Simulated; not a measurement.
**HfB5: what a guessed cell relaxes into**

Aim: relax a trial structure of HfB5 and see where it ends.

Computed with an electronic-structure code (DFT PBE, scalar-relativistic, plane waves, PAW, unless a step's input says otherwise).

2 further runs of the same task are left out: 1 that didn't finish, 1 set aside as unsound or not needed.

## Step 1: Starting point

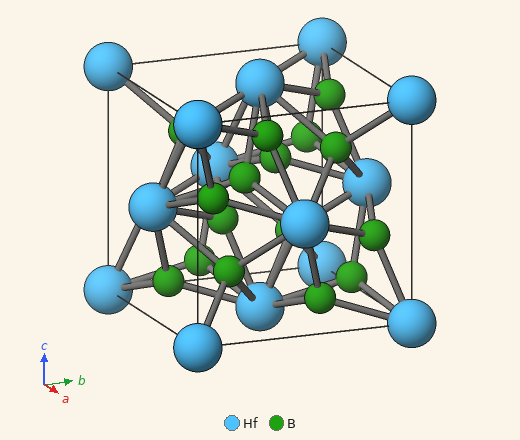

Start, viewed slightly off an axis; hafnium blue, boron green. Atoms on the faces are drawn again on the opposite ones. The cell drawn here is the conventional one.

As a file:

```cif
data_structure
_symmetry_space_group_name_H-M 'P 1'
_symmetry_Int_Tables_number 1
_cell_length_a 4.4825
_cell_length_b 4.4825
_cell_length_c 4.4825
_cell_angle_alpha 60.000
_cell_angle_beta 60.000
_cell_angle_gamma 60.000
_cell_volume 63.69
loop_
_atom_site_label
_atom_site_type_symbol
_atom_site_fract_x
_atom_site_fract_y
_atom_site_fract_z
_atom_site_occupancy
Hf1 Hf 0.00000 0.00000 0.00000 1
B1 B 0.25000 0.25000 0.25000 1
B2 B 0.12959 0.62347 0.62347 1
B3 B 0.62347 0.62347 0.62347 1
B4 B 0.62347 0.62347 0.12959 1
B5 B 0.62347 0.12959 0.62347 1
```

The cell is invented: species swapped into a database cell of ZrNi5 (F-43m, No. 216), with Hf on the Zr sites and B on the Ni sites. The dimensions are guesses.

## Step 2: A first look at the guess

Input file input.yaml:

```yaml
crystal:
  lattice:
    - [0.0, 3.16960853, 3.16960853]
    - [3.16960853, 0.0, 3.16960853]
    - [3.16960853, 3.16960853, 0.0]
  atoms:
    - { symbol: Hf, position: [0.0, 0.0, 0.0] }
    - { symbol: B, position: [0.25, 0.25, 0.25] }
    - { symbol: B, position: [0.12959015, 0.62346995, 0.62346995] }
    - { symbol: B, position: [0.62346995, 0.62346995, 0.62346995] }
    - { symbol: B, position: [0.62346995, 0.62346995, 0.12959015] }
    - { symbol: B, position: [0.62346995, 0.12959015, 0.62346995] }
basis:
  ecutwfc: 420
kpoints:
  mp_grid: { grid: [6, 6, 6] }
hamiltonian:
  xc: pbe
scf:
  occupations: { method: gaussian, width: 0.1 }
  lower_state_search: "off"
output:
  forces: true
  stress: true
  eigenvalues: true
```

Started as:

```console
> dft run input.yaml --threads 1 --pin off --max-ram 2560MiB --backend cpu --events-out ev --progress --plain --runs-dir out
```

The log of the run, cut to the lines that bear on the results:

```text
[...]
SCF converged after 7 iterations
Free energy (F): -16494.482293 eV
[...]
E sigma→0 (E₀):  -16494.477071 eV
Entropy (-TS):   -0.010443 eV (-1.740 meV/atom)
Fermi energy:    12.163818 eV
[...]
--- Forces (eV/Å), atoms counted from 1 ---
  atom   1  Hf    -0.00000000     0.00000000    -0.00000000
  atom   2  B     -0.00000000     0.00000000    -0.00000000
  atom   3  B     -0.35392325     0.35392325     0.35392325
  atom   4  B     -0.35392325    -0.35392325    -0.35392325
  atom   5  B      0.35392325     0.35392325    -0.35392325
  atom   6  B      0.35392325    -0.35392325     0.35392325
[...]
--- Stress (GPa, compression-positive) ---
      -29.434445       0.000000      -0.000000
       -0.000000     -29.434445       0.000000
       -0.000000       0.000000     -29.434445
  P = ⅓ Tr σ = -29.4344 GPa (-294.344 kbar)
--- Band table (eV; the first three rows and the last of 16) ---
  k-point 0: bands = ["-49.0541", "-17.7542", "-17.7542", "-17.7542", "-0.3452", "0.9400", "0.9589", "0.9589", "0.9589", "0.9641", "0.9641", "0.9641", "6.6431", "7.6202", "7.6202", "7.6202", "9.3073", "9.7686", "9.7686", "10.0260", "10.0260", "10.0260", "14.4524", "14.4524", "14.4524", "19.2005"]
[...]
```

Wall time 2 s (1 thread of Intel Xeon Platinum 8488C (Sapphire Rapids), shared host); peak memory 0.4 GiB.

The probe gives pressure -29.4 GPa, largest force 0.61 eV/Å, gap on this mesh none (metal). A guess like this is first relaxed loosely on the coarse mesh.

(Part 1 of 3 ends here.)
